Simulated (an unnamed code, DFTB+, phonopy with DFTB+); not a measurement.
## AlAs (P6_3mc): cheap methods against DFT phonons

Aim: how near do cheap force models come to DFT for the phonons of AlAs (P6_3mc)?

Calculated with the unnamed code; DFT LDA, scalar-relativistic, plane waves, PAW (first level).

**1. Set-up**

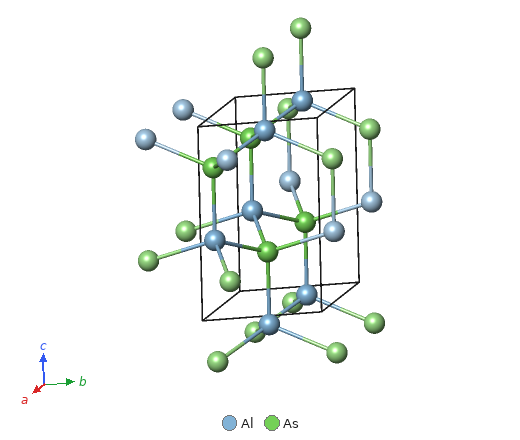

Start, viewed slightly off an axis; aluminium light blue, arsenic green. 2×1×1 cells are drawn. Some periodic images of atoms are drawn too.

**2. A first look**

A cheap run with smearing and empty bands tells whether the crystal has a gap, which sets the smearing width and the k meshes later on.

input.yaml reads:

```yaml
crystal:
  lattice:
    - [4.00239405, 0.0, 0.0]
    - [-2.00119703, 3.46617492, 0.0]
    - [0.0, 0.0, 6.577805]
  atoms:
    - { symbol: Al, position: [0.33333333, 0.66666667, 0.000683] }
    - { symbol: Al, position: [0.66666667, 0.33333333, 0.500683] }
    - { symbol: As, position: [0.33333333, 0.66666667, 0.375317] }
    - { symbol: As, position: [0.66666667, 0.33333333, 0.875317] }
kpoints:
  mp_grid: { grid: [6, 6, 4] }
hamiltonian:
  xc: lda
scf:
  occupations: { method: gaussian, width: 0.1 }
output:
  forces: true
  stress: true
  eigenvalues: true
```

The run is started by

```sh
$ dft run input.yaml --threads 2 --pin off --max-ram 5120MiB --backend cpu --events-out ev --progress --plain --runs-dir out
```

Numbers of over 12 decimals in the logs are rounded to 6 here.

Log:

```text
Engine: dft, x86_64-unknown-linux-gnu
Pseudopotentials: kind: paw
Pseudopotential: Al, paw, valence charge 3, recommended cutoff 420 eV (normal), Al.paw
Pseudopotential: As, paw, valence charge 15, recommended cutoff 420 eV (normal), As.paw
Functional definition: SPW92
  exchange = slater_x
  correlation = pw_c
Crystal: 4 atoms, lattice volume = 91.254 Å³
Basis set: ecut = 420 eV, 1785 PW (Γ)
Bands: 22, of which v1, the nominal top of the filled ones, is band 18 counted from 1 (17 counted from 0)
Symmetry: 12 space group operations
Space group: P63mc (ITA 186), of the structure as read, at distance tolerance 4.5e-5 Å
k-points: 21 of 144 (time reversal used)
Non-local potential: Al, projectors of the file, l = 0: 2, l = 1: 2, l = 2: 1
Non-local potential: As, projectors of the file, l = 0: 2, l = 1: 2, l = 2: 3, l = 3: 1
[...]
E_smearing   = -0.000000  (= −TS)
  E_closure    = -0.000000  (closes the sum)
  Σ components = -10574.939484   (vs F -10574.939484, Δ=0.00e0)
--- Forces (eV/Å), atoms counted from 1 ---
  atom   1  Al     0.00000000     0.00000000     0.00186154
  atom   2  Al    -0.00000000     0.00000000     0.00186154
  atom   3  As    -0.00000000     0.00000000    -0.00186115
  atom   4  As     0.00000000    -0.00000000    -0.00186115
  max |Σ_I F_I| component: 7.70e-7 eV/Å
--- Stress (GPa, compression-positive) ---
       -1.617770      -0.000000      -0.000000
       -0.000000      -1.617770       0.000000
       -0.000000       0.000000      -1.744739
  P = ⅓ Tr σ = -1.6601 GPa (-16.601 kbar)
--- Band table (eV; the first three rows and the last of 21) ---
  k-point 0: bands = [... 14 lower, 5.1913, 6.0316, 6.1548, 6.1548, 7.8172, 7.9693, 10.1044, 10.1044]
  k-point 1: bands = [... 14 lower, 5.3088, 5.3088, 5.9837, 5.9837, 8.0228, 8.9470, 10.2443, 10.2443]
  k-point 2: bands = [... 14 lower, 5.6204, 5.6204, 5.6204, 5.6204, 8.5840, 8.5840, 10.6831, 10.6831]
  k-point 20: bands = [... 14 lower, 2.7100, 2.7100, 4.8483, 4.8483, 8.7804, 8.7804, 10.6654, 10.6654]
[key lines of the parts left out:]
SCF converged after 6 iterations
Free energy (F): -10574.939484 eV
Fermi energy:    6.980574 eV
```

The job ended after 1.2 s (2 threads of AMD EPYC 9R45, shared host; peak memory 0.36 GiB; 1.7 s of CPU time).

Worked out from the results:

```
pressure          : -1.660 GPa
gap on the k-mesh : 1.654 eV
volume per atom   : 22.81 Å³
```

A gap of 1.7 eV opens on this mesh, so the crystal is taken as an insulator; the start stands at -1.7 GPa.

**3. Relaxing the cell and atoms**

Harmonic phonons need atoms free of forces, and the cell at zero pressure is wanted, so the reference level first brings cell and atoms to rest.

input.yaml, the sections that differ from step 2:

```yaml
kpoints:
  mp_grid: { grid: [9, 9, 4] }
scf:
  occupations: { method: gaussian, width: 0.02 }
output:
  forces: true
  stress: true
  eigenvalues: true
  write_density: true
  write_potential: true
  elf: true
  volumetric_format: npy
relax:
  adjacent_minimum: "off"
  f_tol: 0.005
  max_steps: 80
  cell: { stress_tol: 0.05 }
# crystal, hamiltonian: as in step 2
```

Log:

```text
[...]
Crystal: 4 atoms, lattice volume = 91.254 Å³
Basis set: ecut = 420 eV, 1785 PW (Γ)
Bands: 22, of which v1, the nominal top of the filled ones, is band 18 counted from 1 (17 counted from 0)
Symmetry: 12 space group operations
[...]
k-points: 36 of 324 (time reversal used)
[...]
SCF iter   1: F=—  HF=-10574.954804 eV  |F-HF|=—  |Δ(HF+E_count)|=         —  Δρ=3.88e-3  dr2=6.77e-3  ethr=1.77e-3  ⟨swp⟩=6.2  Hψ=3928  notcnv=0
[...]
SCF iter   7: F=-10574.952618 eV  HF=-10574.952618 eV  |F-HF|=1.23e-8  |Δ(HF+E_count)|=   1.09e-7  Δρ=2.00e-6  dr2=5.68e-9  ethr=1.53e-10  ⟨swp⟩=7.0  Hψ=4831  notcnv=0
SCF 1 converged in 7 iterations: F = -10574.952618 eV  dr2 = 5.68e-9
[...]
relax step   1: F+E_penalty+E_count = -10574.95261791 eV  Δ(F+E_penalty+E_count) = +0.000e0 eV  max|allowed force component| = 3.880e-3 eV/Å  Δτ_max = 0.0000 Å  P = -1.671 GPa  Ω = 91.254 Å³  (7 SCF iters, dr2 threshold 1.00e-7 eV, accepted)
[...]
relax step   2: F+E_penalty+E_count = -10574.96404778 eV  Δ(F+E_penalty+E_count) = -1.143e-2 eV  max|allowed force component| = 2.712e-4 eV/Å  Δτ_max = 0.0006 Å  P = -0.155 GPa  Ω = 89.347 Å³  energy of the carried Pulay correction = +3.932e-4 eV  (5 SCF iters, dr2 threshold 4.00e-7 eV, accepted)
[...]
relax step   4: F+E_penalty+E_count = -10574.96377956 eV  Δ(F+E_penalty+E_count) = +3.971e-4 eV  max|allowed force component| = 2.435e-4 eV/Å  Δτ_max = 0.0000 Å  P = -0.000 GPa  Ω = 89.156 Å³  stress off target by 7.49e-4 GPa  SCF on the basis re-selected at this cell (its energy is not comparable with the rows above)  (5 SCF iters)
basis re-selected at this cell: Δ(F+E_penalty+E_count) = +3.971e-4 eV, ΔP = -0.006 GPa vs the last step (what re-selecting the basis moved, of the pressure what is left beyond the Pulay correction that the steps carried, after the strain that the cell walked since its last selection, with what the two solves' SCF thresholds leave and, on support functions, any second-order correction that the steps lacked; it is no m [...]
SCF converged after 5 iterations
Free energy (F): -10574.963780 eV
[...]
Internal energy: -10574.963780 eV  (E = F + TS)
E sigma→0 (E₀):  -10574.963780 eV
Fermi energy:    7.252443 eV
[...]
--- Forces (eV/Å), atoms counted from 1 ---
  atom   1  Al     0.00000000     0.00000000    -0.00024349
  atom   2  Al     0.00000000    -0.00000000    -0.00024349
  atom   3  As    -0.00000000     0.00000000     0.00024343
  atom   4  As    -0.00000000    -0.00000000     0.00024343
  max |Σ_I F_I| component: 1.27e-7 eV/Å
--- Stress (GPa, compression-positive) ---
        0.000094      -0.000000       0.000000
       -0.000000       0.000094       0.000000
        0.000000       0.000000      -0.000749
  P = ⅓ Tr σ = -0.0002 GPa (-0.002 kbar)
--- Band table (eV; the first three rows and the last of 36) ---
  k-point 0: bands = [... 14 lower, 5.4270, 6.2777, 6.4114, 6.4114, 8.1555, 8.4078, 10.3931, 10.3931]
  k-point 1: bands = [... 14 lower, 5.5470, 5.5470, 6.2365, 6.2365, 8.3644, 9.3617, 10.5310, 10.5310]
  k-point 2: bands = [... 14 lower, 5.8652, 5.8652, 5.8652, 5.8652, 8.9393, 8.9393, 10.9724, 10.9724]
  k-point 35: bands = [... 14 lower, 2.8702, 2.8702, 5.0726, 5.0726, 9.0734, 9.0734, 10.9223, 10.9223]
--- Relaxed structure (3 steps of the walk, 3 accepted, 1 SCFs on fresh bases) ---
  F+E_penalty+E_count = -10574.96377956 eV   max|allowed force component| = 2.435e-4 eV/Å   (the final SCF, on the basis selected at the relaxed cell)
  cell:  # Å, volume = 89.1563 Å³
    - [3.971013, 2.86411743748711e-9, -1.7564929838167656e-18]
    - [-1.985506, 3.438998, 9.119328079190693e-19]
    - [-2.886739334680324e-18, 0, 6.528580]
  atoms:
    - { symbol: Al, position: [0.333333, 0.666667, 0.000786112] }
    - { symbol: Al, position: [0.666667, 0.333333, 0.500786] }
    - { symbol: As, position: [0.333333, 0.666667, 0.375214] }
    - { symbol: As, position: [0.666667, 0.333333, 0.875214] }
```

Wall time 4.2 s (2 threads); peak memory 0.42 GiB; 8.1 s of CPU time.

The steps of the relaxation:

| step | energy less that of the first step (eV) | largest force component (eV/Å) | pressure (GPa) | volume (Å³) |
| --- | --- | --- | --- | --- |
| 1 | 0.0000 | 0.0039 | -1.67 | 91.25 |
| 2 | -0.0114 | 0.0003 | -0.16 | 89.35 |
| 3 | -0.0116 | 0.0002 | 0.01 | 89.16 |
| 4* | -0.0112 | 0.0002 | 0.00 | 89.16 |

Relaxation steps marked * repeat the geometry before them on a plane-wave basis chosen anew for their cell, so energy and pressure can jump there.

The run keeps the 12 symmetry operations that it works with, so distortions that break them were not tested.

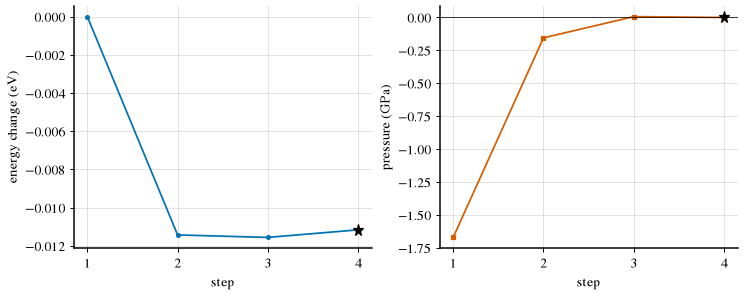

Energy and pressure along the relaxation. Stars mark steps on a basis chosen anew.

| conventional cell, symmetrised | before | after | change |
| --- | --- | --- | --- |
| a (Å) | 4.002 | 3.971 | -0.8 % |
| b (Å) | 4.002 | 3.971 | -0.8 % |
| c (Å) | 6.578 | 6.529 | -0.7 % |
| volume (Å³/atom) | 22.81 | 22.29 | -2.3 % |

The relaxed structure:

```xyz
4
Lattice="3.9710 0.0000 0.0000 -1.9855 3.4390 0.0000 0.0000 0.0000 6.5286" Properties=species:S:1:pos:R:3 pbc="T T T"
Al    0.0000    2.2927    0.0051
Al    1.9855    1.1463    3.2694
As    0.0000    2.2927    2.4496
As    1.9855    1.1463    5.7139
```

Numbers from this step:

```yaml
pressure: -1.87e-4 GPa
gap_on_the_k_mesh: 1.682 eV
volume_per_atom: 22.29 Å³
```

**4. Tight relaxation**

Linear response wants forces and stress near zero, so the relaxation is tightened. Mesh or smearing change with it, which can move the cell a little.

input.yaml reads:

```yaml
crystal:
  lattice:
    - [3.9710127119, 2.9e-09, 0.0]
    - [-1.9855063584, 3.4389978858, 0.0]
    - [0.0, 0.0, 6.528579755]
  atoms:
    - { symbol: Al, position: [0.3333333333, 0.6666666667, 0.0007861117] }
    - { symbol: Al, position: [0.6666666667, 0.3333333333, 0.5007861117] }
    - { symbol: As, position: [0.3333333333, 0.6666666667, 0.3752138883] }
    - { symbol: As, position: [0.6666666667, 0.3333333333, 0.8752138883] }
kpoints:
  mp_grid: { grid: [9, 9, 4] }
hamiltonian:
  xc: lda
scf:
  occupations: { method: fixed }
output:
  forces: true
  stress: true
  eigenvalues: true
relax:
  adjacent_minimum: "off"
  f_tol: 0.001
  max_steps: 60
  cell: { stress_tol: 0.01 }
```

Log:

```text
[...]
Crystal: 4 atoms, lattice volume = 89.156 Å³
Basis set: ecut = 420 eV, 1761 PW (Γ)
Bands: 22, of which v1, the nominal top of the filled ones, is band 18 counted from 1 (17 counted from 0)
Symmetry: 12 space group operations
[...]
k-points: 36 of 324 (time reversal used)
[...]
SCF iter   1: F=—  HF=-10574.965963 eV  |F-HF|=—  |Δ(HF+E_count)|=         —  Δρ=3.88e-3  dr2=6.37e-3  ethr=1.77e-3  ⟨swp⟩=5.0  Hψ=3229  notcnv=0  defer=66
[...]
SCF iter   7: F=-10574.963780 eV  HF=-10574.963780 eV  |F-HF|=3.59e-9  |Δ(HF+E_count)|=   5.50e-8  Δρ=1.64e-6  dr2=4.02e-9  ethr=1.29e-10  ⟨swp⟩=4.0  Hψ=2488  notcnv=0
SCF 1 converged in 7 iterations: F = -10574.963780 eV  dr2 = 4.02e-9
[...]
relax step   1: F+E_penalty+E_count = -10574.96377956 eV  Δ(F+E_penalty+E_count) = +0.000e0 eV  max|allowed force component| = 2.431e-4 eV/Å  Δτ_max = 0.0000 Å  P = -0.000 GPa  Ω = 89.156 Å³  (7 SCF iters, dr2 threshold 1.00e-7 eV, accepted)
[...]
SCF 2 converged in 5 iterations: F = -10574.963780 eV  dr2 = 1.69e-13
relax step   2: F+E_penalty+E_count = -10574.96377956 eV  Δ(F+E_penalty+E_count) = -2.832e-9 eV  max|allowed force component| = 2.434e-4 eV/Å  Δτ_max = 0.0000 Å  P = -0.000 GPa  Ω = 89.156 Å³  stress off target by 7.48e-4 GPa  SCF on the basis re-selected at this cell (its energy is not comparable with the rows above)  (5 SCF iters)
basis re-selected at this cell: Δ(F+E_penalty+E_count) = -2.832e-9 eV, ΔP = +0.000 GPa vs the last step (what re-selecting the basis moved, of the pressure what is left beyond the Pulay correction that the steps carried, after the strain that the cell walked since its last selection, with what the two solves' SCF thresholds leave and, on support functions, any second-order correction that the steps lacked; it is no m [...]
SCF converged after 5 iterations
Free energy (F): -10574.963780 eV
[...]
Internal energy: -10574.963780 eV  (E = F + TS)
E sigma→0 (E₀):  -10574.963780 eV
Fermi energy:    6.411394 eV
[...]
--- Forces (eV/Å), atoms counted from 1 ---
  atom   1  Al     0.00000000    -0.00000000    -0.00024343
  atom   2  Al     0.00000000     0.00000000    -0.00024343
  atom   3  As     0.00000000    -0.00000000     0.00024344
  atom   4  As    -0.00000000     0.00000000     0.00024344
  max |Σ_I F_I| component: 1.24e-8 eV/Å
--- Stress (GPa, compression-positive) ---
        0.000095       0.000000       0.000000
        0.000000       0.000095      -0.000000
        0.000000       0.000000      -0.000748
  P = ⅓ Tr σ = -0.0002 GPa (-0.002 kbar)
--- Band table (eV; the first three rows and the last of 36) ---
  k-point 0: bands = [... 14 lower, 5.4270, 6.2777, 6.4114, 6.4114, 8.1555, 8.4078, 10.3931, 10.3931]
  k-point 1: bands = [... 14 lower, 5.5470, 5.5470, 6.2365, 6.2365, 8.3644, 9.3617, 10.5310, 10.5310]
  k-point 2: bands = [... 14 lower, 5.8652, 5.8652, 5.8652, 5.8652, 8.9393, 8.9393, 10.9724, 10.9724]
  k-point 35: bands = [... 14 lower, 2.8702, 2.8702, 5.0726, 5.0726, 9.0734, 9.0734, 10.9223, 10.9223]
--- Relaxed structure (1 steps of the walk, 1 accepted, 1 SCFs on fresh bases) ---
[...]
cell:  # Å, volume = 89.1563 Å³
    - [3.971013, 2.8645082239125726e-9, 0.0]
    - [-1.985506, 3.438998, 0.0]
    - [0.0, 0.0, 6.528579755]
  atoms:
    - { symbol: Al, position: [0.333333, 0.666667, 0.0007861117] }
    - { symbol: Al, position: [0.666667, 0.333333, 0.500786] }
    - { symbol: As, position: [0.333333, 0.666667, 0.375214] }
    - { symbol: As, position: [0.666667, 0.333333, 0.8752138883] }
```

It took 2.7 s on 2 threads; peak memory 0.4 GiB; 4.6 s of CPU time.

Little changed from the start: no atom moved by 0.005 Å and no cell edge by 0.1 %.

Numbers from this step:

| Property | Result |
| --- | --- |
| pressure | -1.86e-4 GPa |

The pressure is down to 1.9e-4 GPa, small enough for phonons.

(Part 1 of 4 ends here.)

[Host names and launcher messages were left out of these logs when they were recorded.]

[Logs are printed without paths, hosts, clocks, repeated set-up lines and the standing remarks that a program may print on its own settings, such as how far it seeks lower states.]

[Hosts, paths, dates, database ids (printed as entryN), source tags and the programs' standing remarks are cut or masked in the printed files.]
